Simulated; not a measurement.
# Ni on the Ga site in GaAs: how the atoms around it move

Ni on the Ga site in GaAs, a crystal with space group F4̄3m: charge state −2, in a supercell of 64 atoms whose total spin moment was set to 1 μB. The atoms were relaxed with PBE.

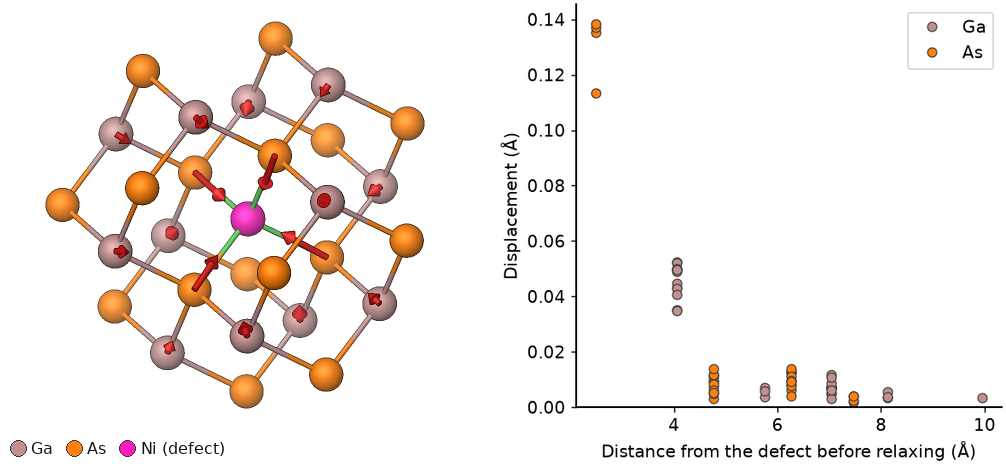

Left: the surroundings of the defect before relaxing, with arrows 11 times as long as the displacements. Right: how far each other atom moves.

The nearest neighbours of the Ni atom are four As. Their distance from it shrinks from 2.49 to 2.36 Å on average. The largest displacement of another atom is 0.14 Å; beyond 5.7 Å, half the shortest distance between a defect and its periodic image, no atom moves by more than 0.02 Å.

Cost of the run (relaxation of atoms, PBE, spin-polarised, Ga31NiAs32, 64 atoms, charge -2, k-mesh 1×1×1, cutoff 420 eV): 5.6 min of wall time on 4 threads of Arm Neoverse V2, shared host.
